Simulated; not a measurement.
# Charge state +1 of Se_N in AlN (F-43m)

One charge state (+1) of a substitutional impurity in AlN (F-43m), run in a cell of 54 host atoms with 1 N taken out and 1 Se put in.

Main program and level: unnamed code; plane-wave PAW DFT, r2SCAN; relaxation and single points of a defect supercell at fixed charge in a uniform background.

### Step 1. Starting point

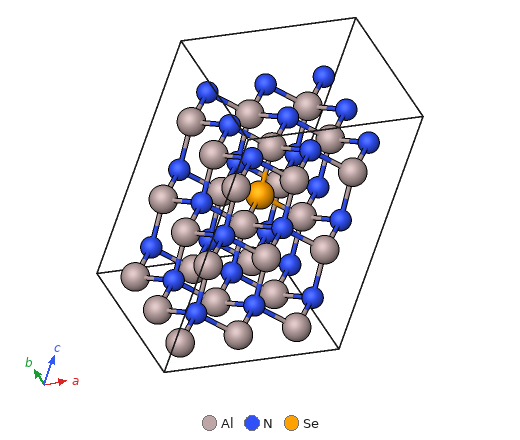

The starting structure, seen from a free direction (aluminium light grey, nitrogen blue, selenium orange).

The cell holds 54 atoms: 27 Al, 26 N and 1 Se. Its edges and angles: a = 9.269 Å, b = 9.269 Å, c = 9.269 Å, α = 60.0°, β = 60.0°, γ = 60.0°. It derives from AlN (space group F-43m). Nearest the centre at fractional (0.417, 0.417, 0.417): Se28 at 0.00 Å, Al29 at 1.89 Å, Al45 at 1.89 Å, Al33 at 1.89 Å, Al27 at 1.89 Å, N30 at 3.09 Å, N24 at 3.09 Å, N12 at 3.09 Å. The cell carries charge +1.

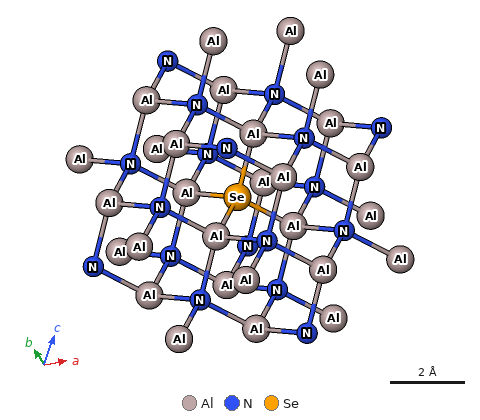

The atoms within 5 Å of the centre.

Coordinates:

```xyz
54
Lattice="0.0000 6.5542 6.5542 6.5542 0.0000 6.5542 6.5542 6.5542 0.0000" Properties=species:S:1:pos:R:3 pbc="T T T"
Al    0.0000    0.0000    0.0000
N     1.0924    1.0924    1.0924
Al    2.1847    2.1847    0.0000
N     3.2771    3.2771    1.0924
Al    4.3695    4.3695    0.0000
N     5.4618    5.4618    1.0924
Al    2.1847    0.0000    2.1847
N     3.2771    1.0924    3.2771
Al    4.3695    2.1847    2.1847
N     5.4618    3.2771    3.2771
Al    6.5542    4.3695    2.1847
N     7.6466    5.4618    3.2771
Al    4.3695    0.0000    4.3695
N     5.4618    1.0924    5.4618
Al    6.5542    2.1847    4.3695
N     7.6466    3.2771    5.4618
Al    8.7389    4.3695    4.3695
N     9.8313    5.4618    5.4618
Al    0.0000    2.1847    2.1847
N     1.0924    3.2771    3.2771
Al    2.1847    4.3695    2.1847
N     3.2771    5.4618    3.2771
Al    4.3695    6.5542    2.1847
N     5.4618    7.6466    3.2771
Al    2.1847    2.1847    4.3695
N     3.2771    3.2771    5.4618
Al    4.3695    4.3695    4.3695
Se    5.4618    5.4618    5.4618
Al    6.5542    6.5542    4.3695
N     7.6466    7.6466    5.4618
Al    4.3695    2.1847    6.5542
N     5.4618    3.2771    7.6466
Al    6.5542    4.3695    6.5542
N     7.6466    5.4618    7.6466
Al    8.7389    6.5542    6.5542
N     9.8313    7.6466    7.6466
Al    0.0000    4.3695    4.3695
N     1.0924    5.4618    5.4618
Al    2.1847    6.5542    4.3695
N     3.2771    7.6466    5.4618
Al    4.3695    8.7389    4.3695
N     5.4618    9.8313    5.4618
Al    2.1847    4.3695    6.5542
N     3.2771    5.4618    7.6466
Al    4.3695    6.5542    6.5542
N     5.4618    7.6466    7.6466
Al    6.5542    8.7389    6.5542
N     7.6466    9.8313    7.6466
Al    4.3695    4.3695    8.7389
N     5.4618    5.4618    9.8313
Al    6.5542    6.5542    8.7389
N     7.6466    7.6466    9.8313
Al    8.7389    8.7389    8.7389
N     9.8313    9.8313    9.8313
```

Known beforehand: the electronic dielectric constant, 4.64, and the static one, 8.51, computed on the host (DFPT, PBEsol, on the r2SCAN cell), and a cell off the functional's own equilibrium shifts the ionic part.

The cell's shortest repeat is 9.3 Å.

### Step 2. Relaxation, r2SCAN

Each atom starts 0.05 Å or so off its site in a random direction: a symmetric start keeps its symmetry, and would miss off-centre moves and Jahn–Teller distortions. Forces are taken at one point at (¼, ¼, ¼). The cell holds 1 electron fewer than the neutral one, with a uniform background that keeps it neutral on the whole.

Input file qp1.relax/input.yaml:

```yaml
crystal:
  lattice:
    - [0.0, 2.18472995, 2.18472995]
    - [2.18472995, 0.0, 2.18472995]
    - [2.18472995, 2.18472995, 0.0]
  atoms:
    - { symbol: Al, position: [0.0, 0.0, 0.0] }
    - { symbol: "N", position: [0.25, 0.25, 0.25] }
  supercell: [3, 3, 3]
  defects: [{ substitution: { at: 27, symbol: Se } }]
total_charge: 1
basis:
  ecutwfc: 500
  xc_grid: 2
hamiltonian:
  xc: r2scan
  pseudopotentials: { kind: paw, paw: { folder: soft_1 } }
kpoints:
  mp_grid: { grid: [1, 1, 1], shift: [0.25, 0.25, 0.25] }
scf:
  occupations: { method: fixed }
  max_iter: 60
output:
  forces: true
  charged_corrections: { epsilon: 4.64, static_epsilon: 8.51 }
relax:
  f_tol: 0.02
  max_steps: 80
  random_displacement: { amplitude: 0.05, seed: 5302 }
checkpoint:
  write: "../qp1.relax.run"
  compress: false
  write_wavefunctions: true
  write_every: 100000
```

Command:

```
$ dft run input.yaml --threads 4 --pin off --max-ram 7536MiB --backend cpu --events-out ev --progress --plain --runs-dir out
```

Numbers of over 12 decimals in the logs are rounded to 6 here.

The log of the run:

```text
[... repeated set-up lines and file paths are left out, and long positions are rounded to six places ...]
Engine: dft, aarch64-unknown-linux-gnu
Pseudopotentials: kind: paw
Pseudopotential: Al, paw, valence charge 3, recommended cutoff 500 eV (meta_gga), soft_1/Al.paw
Pseudopotential: N, paw, valence charge 5, recommended cutoff 500 eV (meta_gga), soft_1/N.paw
Pseudopotential: Se, paw, valence charge 16, recommended cutoff 500 eV (meta_gga), soft_1/Se.paw
Functional definition: r2SCAN
  parameter k0 = 0.174
  parameter k1 = 0.065
  parameter a1 = 4.9479
  exchange = r2scan_x(k0 = k0, k1 = k1, a1 = a1)
  correlation = r2scan_c
Crystal: 54 atoms, lattice volume = 563.102 Å³
Basis set: ecut = 500 eV, 14331 PW (Γ), exchange–correlation on 144×144×144 points (8 copies of the dense FFT grid, shifted against one another)
Bands: 167, of which v1, the nominal top of the filled ones, is band 113 counted from 1 (112 counted from 0)
Symmetry: 1 space group operations
k-points: 1
Non-local potential: Al, projectors of the file, l = 0: 2, l = 1: 2, l = 2: 1
Non-local potential: N, projectors of the file, l = 0: 2, l = 1: 2, l = 2: 1
Non-local potential: Se, projectors of the file, l = 0: 2, l = 1: 2, l = 2: 3, l = 3: 1
PAW form: soft (Blöchl's): semilocal exchange-correlation on the pseudo side does not see the compensation charge
PAW frozen core: Al, regenerated for the run's functional (the file was generated under x = pbe(κ = 0.804, μ = 0.219515), c = pbe(β = 0.066725))
PAW frozen core: N, regenerated for the run's functional (the file was generated under x = pbe(κ = 0.804, μ = 0.219515), c = pbe(β = 0.066725))
PAW frozen core: Se, regenerated for the run's functional (the file was generated under x = pbe(κ = 0.804, μ = 0.219515), c = pbe(β = 0.066725))
PAW one-centre angular grid: Al, 302 points (default); XC on 160 Gauss nodes
PAW one-centre angular grid: N, 302 points (default); XC on 160 Gauss nodes
PAW one-centre angular grid: Se, 590 points (default); XC on 160 Gauss nodes
Initial density: superposition of atomic densities (chi_scale 0.1, normalization cell, long waves kept (reshape's long-wave potential 0.11 eV rms))
Initial wavefunctions: pseudopotential atomic-orbital guess
Functional: x = r2scan, c = r2scan; τ floored in thin density (d = 2e-4 eV/Å³)
SCF iter   1: F=—  HF=-30185.553276 eV  |F-HF|=—  |Δ(HF+E_count)|=         —  Δρ=1.39e-1  dr2=1.35e2  dr2_τ=1.50e1  ethr=3.10e-3  ⟨swp⟩=5.0  Hψ=574  notcnv=0  defer=51
preconditioner: auto → Resta (q_TF=auto, 2.343 Å⁻¹)  ε∞=3.3  [insulator: Δε(μ)=5.656 eV  Ē_g=15.263 eV  n_scr=112 (ndim 8)  ℏωp=23.0 eV  f_vac=0.000  ε∞_Penn≈3.3]
SCF iter   2: F=—  HF=-30151.979594 eV  |F-HF|=—  |Δ(HF+E_count)|=    3.36e1  Δρ=4.84e-2  dr2=9.26e0  dr2_τ=2.98e0  ethr=3.10e-3  ⟨swp⟩=3.0  Hψ=339  notcnv=0  defer=52
SCF iter   3: F=—  HF=-30154.470930 eV  |F-HF|=—  |Δ(HF+E_count)|=    2.49e0  Δρ=2.47e-2  dr2=2.24e0  dr2_τ=1.20e-1  ethr=3.10e-3  ⟨swp⟩=3.0  Hψ=285  notcnv=0  defer=52
SCF iter   4: F=—  HF=-30154.752241 eV  |F-HF|=—  |Δ(HF+E_count)|=   2.81e-1  Δρ=2.33e-3  dr2=2.31e-2  dr2_τ=2.85e-3  ethr=9.93e-4  ⟨swp⟩=3.0  Hψ=237  notcnv=0  defer=52
SCF iter   5: F=—  HF=-30154.753560 eV  |F-HF|=—  |Δ(HF+E_count)|=   1.32e-3  Δρ=9.34e-4  dr2=4.78e-3  dr2_τ=6.99e-4  ethr=1.02e-5  ⟨swp⟩=2.0  Hψ=237  notcnv=0  defer=52
SCF iter   6: F=—  HF=-30154.752134 eV  |F-HF|=—  |Δ(HF+E_count)|=   1.43e-3  Δρ=2.25e-4  dr2=3.24e-4  dr2_τ=1.79e-5  ethr=2.11e-6  ⟨swp⟩=2.0  Hψ=282  notcnv=0  defer=52
SCF iter   7: F=—  HF=-30154.752198 eV  |F-HF|=—  |Δ(HF+E_count)|=   6.40e-5  Δρ=6.90e-5  dr2=2.54e-5  dr2_τ=3.26e-6  ethr=1.43e-7  ⟨swp⟩=2.0  Hψ=237  notcnv=0  defer=52
SCF iter   8: F=-30154.752191 eV  HF=-30154.752192 eV  |F-HF|=7.70e-7  |Δ(HF+E_count)|=   6.11e-6  Δρ=2.24e-5  dr2=2.57e-6  dr2_τ=2.35e-7  ethr=4.42e-9  ⟨swp⟩=4.0  Hψ=509  notcnv=0
SCF 1 converged in 8 iterations: F = -30154.752191 eV  dr2 = 2.57e-6
  greatest PAW one-centre occupation: 1.000 electrons in one spin orbital (limit 2), on the Se atom at site 27 (counted from 0), in its partial waves of l = 2
relax step   1: F+E_penalty+E_count = -30154.75219089 eV  Δ(F+E_penalty+E_count) = +0.000e0 eV  max|allowed force component| = 9.591e0 eV/Å  Δτ_max = 0.0000 Å  (8 SCF iters, dr2 threshold 1.00e-5 eV, accepted)
[... the SCF cycles and remarks between the steps are left out from here to the last step ...]
relax step   2: F+E_penalty+E_count = -30161.95105867 eV  Δ(F+E_penalty+E_count) = -7.199e0 eV  max|allowed force component| = 3.207e0 eV/Å  Δτ_max = 0.1948 Å  (5 SCF iters, dr2 threshold 1.00e-4 eV, accepted)
relax step   3: F+E_penalty+E_count = -30163.67524276 eV  Δ(F+E_penalty+E_count) = -1.724e0 eV  max|allowed force component| = 3.970e-1 eV/Å  Δτ_max = 0.1911 Å  (6 SCF iters, dr2 threshold 1.00e-4 eV, accepted)
relax step   4: F+E_penalty+E_count = -30163.75627424 eV  Δ(F+E_penalty+E_count) = -8.103e-2 eV  max|allowed force component| = 1.199e-1 eV/Å  Δτ_max = 0.0288 Å  (5 SCF iters, dr2 threshold 9.85e-6 eV, accepted)
relax step   5: F+E_penalty+E_count = -30163.75959886 eV  Δ(F+E_penalty+E_count) = -3.325e-3 eV  max|allowed force component| = 7.536e-2 eV/Å  Δτ_max = 0.0107 Å  (5 SCF iters, dr2 threshold 8.98e-7 eV, accepted)
relax step   6: F+E_penalty+E_count = -30163.76131309 eV  Δ(F+E_penalty+E_count) = -1.714e-3 eV  max|allowed force component| = 6.420e-2 eV/Å  Δτ_max = 0.0155 Å  (5 SCF iters, dr2 threshold 5.18e-7 eV, accepted)
relax step   7: F+E_penalty+E_count = -30163.76280597 eV  Δ(F+E_penalty+E_count) = -1.493e-3 eV  max|allowed force component| = 6.947e-3 eV/Å  Δτ_max = 0.0093 Å  (4 SCF iters, dr2 threshold 1.63e-6 eV, accepted)
iter 1 solved again at ethr=5.35e-10 eV; its pass at ethr=3.10e-3 eV (dr2=1.21e-6 eV) is discarded
SCF iter   1: F=—  HF=-30163.762806 eV  |F-HF|=—  |Δ(HF+E_count)|=         —  Δρ=1.68e-5  dr2=1.21e-6  dr2_τ=9.45e-8  ethr=5.35e-10  ⟨swp⟩=1.0  Hψ=393  notcnv=0  defer=47
SCF iter   2: F=—  HF=-30163.762806 eV  |F-HF|=—  |Δ(HF+E_count)|=   1.58e-7  Δρ=9.18e-6  dr2=3.68e-7  dr2_τ=1.60e-8  ethr=5.35e-10  ⟨swp⟩=3.0  Hψ=260  notcnv=0  defer=47
SCF iter   3: F=-30163.762806 eV  HF=-30163.762806 eV  |F-HF|=1.63e-8  |Δ(HF+E_count)|=   1.35e-7  Δρ=3.17e-6  dr2=5.63e-8  dr2_τ=9.70e-9  ethr=4.42e-11  ⟨swp⟩=2.0  Hψ=517  notcnv=0
SCF 8 converged in 3 iterations: F = -30163.762806 eV  dr2 = 5.63e-8
relax step   8: F+E_penalty+E_count = -30163.76280627 eV  Δ(F+E_penalty+E_count) = -3.026e-7 eV  max|allowed force component| = 6.853e-3 eV/Å  Δτ_max = 0.0000 Å  (3 SCF iters, accepted)
NSCF: frozen V_eff on 1 k-points
the band table was solved once a step of the walk had ended and its energy, with any forces and stress, was formed, with the checks that follow a solve (947 applications of the Hamiltonian). They found nothing against the state; [...]
iter 1 solved again at ethr=2.49e-11 eV; its pass at ethr=3.10e-3 eV (dr2=5.63e-8 eV) is discarded
SCF iter   1: F=—  HF=-30163.762806 eV  |F-HF|=—  |Δ(HF+E_count)|=         —  Δρ=3.17e-6  dr2=5.63e-8  dr2_τ=9.71e-9  ethr=2.49e-11  ⟨swp⟩=1.0  Hψ=467  notcnv=0
SCF iter   2: F=-30163.762806 eV  HF=-30163.762806 eV  |F-HF|=4.40e-9  |Δ(HF+E_count)|=  8.48e-10  Δρ=1.44e-6  dr2=1.16e-8  dr2_τ=1.18e-9  ethr=2.49e-11  ⟨swp⟩=3.0  Hψ=397  notcnv=0
SCF 9 converged in 2 iterations: F = -30163.762806 eV  dr2 = 1.16e-8
NSCF: frozen V_eff on 1 k-points
the band table was solved once a step of the walk had ended and its energy, with any forces and stress, was formed, with the checks that follow a solve (641 applications of the Hamiltonian). They found nothing against the state; [...]
SCF converged after 2 iterations
Free energy (F): -30163.762806 eV
Harris-Foulkes:  -30163.762806 eV  (|F-HF|=4.40e-9)
Internal energy: -30163.762806 eV  (E = F + TS)
E sigma→0 (E₀):  -30163.762806 eV
Fermi energy:    7.176102 eV
--- Per-component energies (eV) ---
  E_band       = -10.530674
  E_kinetic    = 4261.488963
  E_local      = -8516.198340  (includes V_loc(G=0)·N_el)
  E_nonlocal   = 787.518288
  E_hartree    = 3662.785020
  E_xc         = -2621.907508
  E_vxc        = -3195.390738  (∫ρ·V_xc dr)
  E_paw        = -18347.298760  (= ΣΔE_a)
  E_vpaw       = -842.460806  (= ΣTr[D̂ρ^β])
  E_aug_tail   = -0.000180  (compensation charges beyond the density's cutoff)
  E_vtau       = 168.941955  (kinetic-family band-sum trace: ∫τ·v_τ [+ j·A + Jᵃ·Aᵃ] dr)
  E_ewald      = -9385.993926
  E_core_change = -4.156364  (= ΣΔE_core)
  E_smearing   = -0.000000  (= −TS)
  E_closure    = 0.000000  (closes the sum)
  E_deformation_potential = 17.575007  (in the stress; not in F)
  Σ components = -30163.762806   (vs F -30163.762806, Δ=0.00e0)
--- Forces (eV/Å), atoms counted from 1 ---
  atom   1  Al    -0.00486717    -0.00468852    -0.00526200
  atom   2  N      0.00319687     0.00285355     0.00192947
  [... 9 atoms left out ...]
  atom  12  N     -0.00056179     0.00120786     0.00310822
  [... 3 atoms left out ...]
  atom  16  N     -0.00086045     0.00244150     0.00079106
  [... 10 atoms left out ...]
  atom  27  Al     0.00651132     0.00635674     0.00595489
  atom  28  Se    -0.00322397    -0.00336047    -0.00371715
  atom  29  Al     0.00159433     0.00079565    -0.00474416
  atom  30  N      0.00029118     0.00053313     0.00045235
  [... 2 atoms left out ...]
  atom  33  Al     0.00211026    -0.00559795     0.00268780
  atom  34  N      0.00012315     0.00040918     0.00060811
  [... 10 atoms left out ...]
  atom  45  Al    -0.00428425     0.00156365     0.00173979
  atom  46  N     -0.00030356    -0.00009343     0.00031187
  [... 8 atoms left out ...]
  max |Σ_I F_I| component: 2.50e-3 eV/Å
--- Charged-cell corrections in eV (Makov–Payne, q = +1.000 e, ε = 8.510) ---
  F (periodic)     = -30163.762806  (uncorrected; the corrections below are reported, never added to it)
  E_corr1          = +0.295917  (monopole, q²α_M/2εL)
  F Makov-Payne    = -30163.466890  (F + E_corr1; no measured alignment; for a localised charge, not one spread in a band: unchecked)
  no potential alignment in this run, which stands beside a crystal: run the host's input off dft write-host-input, and read the two finished runs by dft place-levels (neither reads a slab, a wire or a sheet, whose cell leaves a vacuum)
--- Band table (eV) ---
  k-point 0: bands = ["-39.3723", "-39.3654", "-39.3654", "-39.3517", [... 159 left out ...] "18.4954", "18.4954", "18.9265", "18.9266"]
--- Relaxed structure (8 steps of the walk, 8 accepted, 0 SCFs on fresh bases) ---
  F+E_penalty+E_count = -30163.76280627 eV   max|allowed force component| = 6.853e-3 eV/Å
  atoms:
    - { symbol: Al, position: [-0.000388, -0.000564, -0.000270] }
    - { symbol: N, position: [0.083495, 0.083316, 0.083625] }
    [... 9 atoms left out ...]
    - { symbol: N, position: [0.078249, 0.416743, 0.754748] }
    [... 3 atoms left out ...]
    - { symbol: N, position: [0.078253, 0.754431, 0.417059] }
    [... 10 atoms left out ...]
    - { symbol: Al, position: [0.317932, 0.317743, 0.318051] }
    - { symbol: Se, position: [0.416426, 0.416221, 0.416559] }
    - { symbol: Al, position: [0.318256, 0.318056, 0.711497] }
    - { symbol: N, position: [0.417032, 0.416846, 0.754657] }
    [... 2 atoms left out ...]
    - { symbol: Al, position: [0.318260, 0.711152, 0.318387] }
    - { symbol: N, position: [0.417033, 0.754335, 0.417165] }
    [... 10 atoms left out ...]
    - { symbol: Al, position: [0.711359, 0.318069, 0.318373] }
    - { symbol: N, position: [0.754527, 0.416849, 0.417159] }
    [... 8 atoms left out ...]
```

Wall time 63 s (4 threads of Arm Neoverse V1, shared host); peak memory 1.2 GiB; 4 min of CPU time.

Relaxation path:

```csv
step,energy less that of the first step (eV),largest force component (eV/Å)
1,0.0000,9.5909
2,-7.1989,3.2068
3,-8.9231,0.3970
4,-9.0041,0.1199
5,-9.0074,0.0754
6,-9.0091,0.0642
7,-9.0106,0.0069
8,-9.0106,0.0069
```

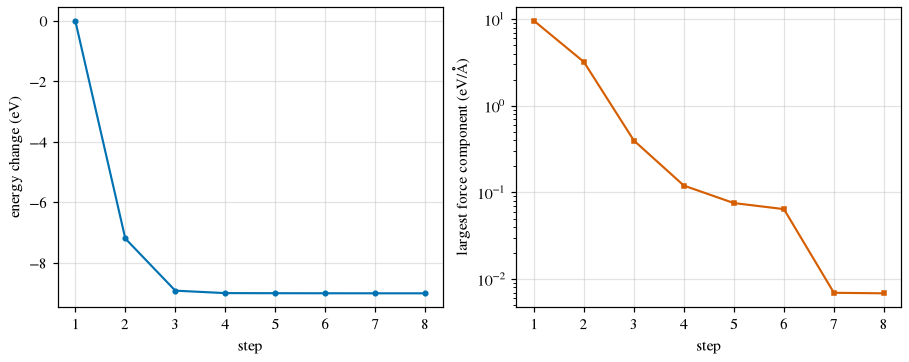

Energy and largest force along the relaxation.

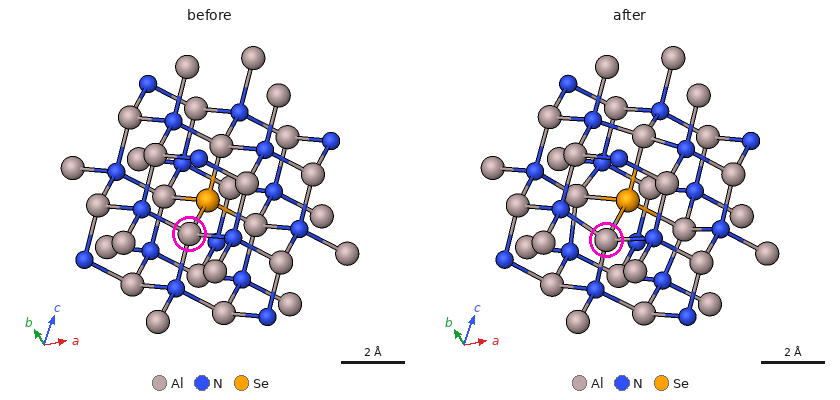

Before and after: the atoms that start within 5 Å of the centre. Al27, which moves most, is ringed if it is among them.

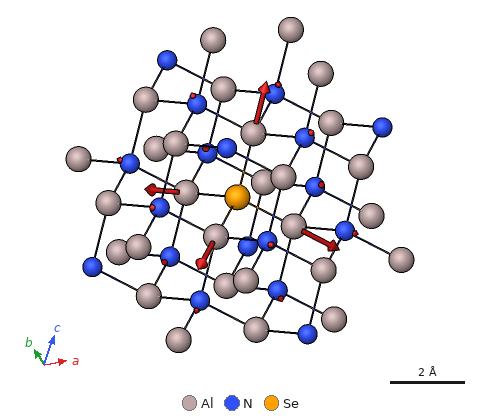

Displacements in the relaxation from the typed sites near the centre, exaggerated, the mean shift taken out; the longest in the cell stands for 0.35 Å.

The atoms that moved most (Å, from the sites as typed, ahead of the random displacement, the mean shift of all atoms taken out):

```csv
atom,dx,dy,dz,length
Al27,-0.201,-0.201,-0.201,0.347
Al29,0.195,0.196,-0.196,0.339
Al45,-0.196,0.195,0.195,0.339
Al33,0.195,-0.196,0.195,0.339
N30,0.033,0.033,0.006,0.048
N46,0.006,0.033,0.033,0.048
N34,0.033,0.006,0.033,0.048
N24,-0.002,0.033,-0.030,0.045
```

The largest force component ends at 0.0069 eV/Å, within the tolerance of 0.02 eV/Å. The energy fell by 9.01 eV, counted from the randomly displaced start.

Neighbours of Se28 at the end:

```csv
atom,distance (Å)
Al33,2.232
Al45,2.232
Al29,2.232
Al27,2.236
N22,3.131
N26,3.131
N10,3.131
N40,3.135
N24,3.135
N12,3.135
N44,3.135
N32,3.135
N16,3.135
N30,3.140
N46,3.140
N34,3.140
```

[end of part 1 of 2]

[Logs are printed without paths, hosts, clocks, repeated set-up lines and the standing remarks that a program may print on its own settings, such as how far it seeks lower states.]

[Hosts, paths, dates, database ids (printed as entryN), source tags and the programs' standing remarks are cut or masked in the printed files.]

[A defect's name tells the site on which it was built; relaxed atoms can leave that site.]

[For some hosts the program warned that the k-mesh of the response run may be too coarse for force constants and the static dielectric constant; such warnings are not shown here.]
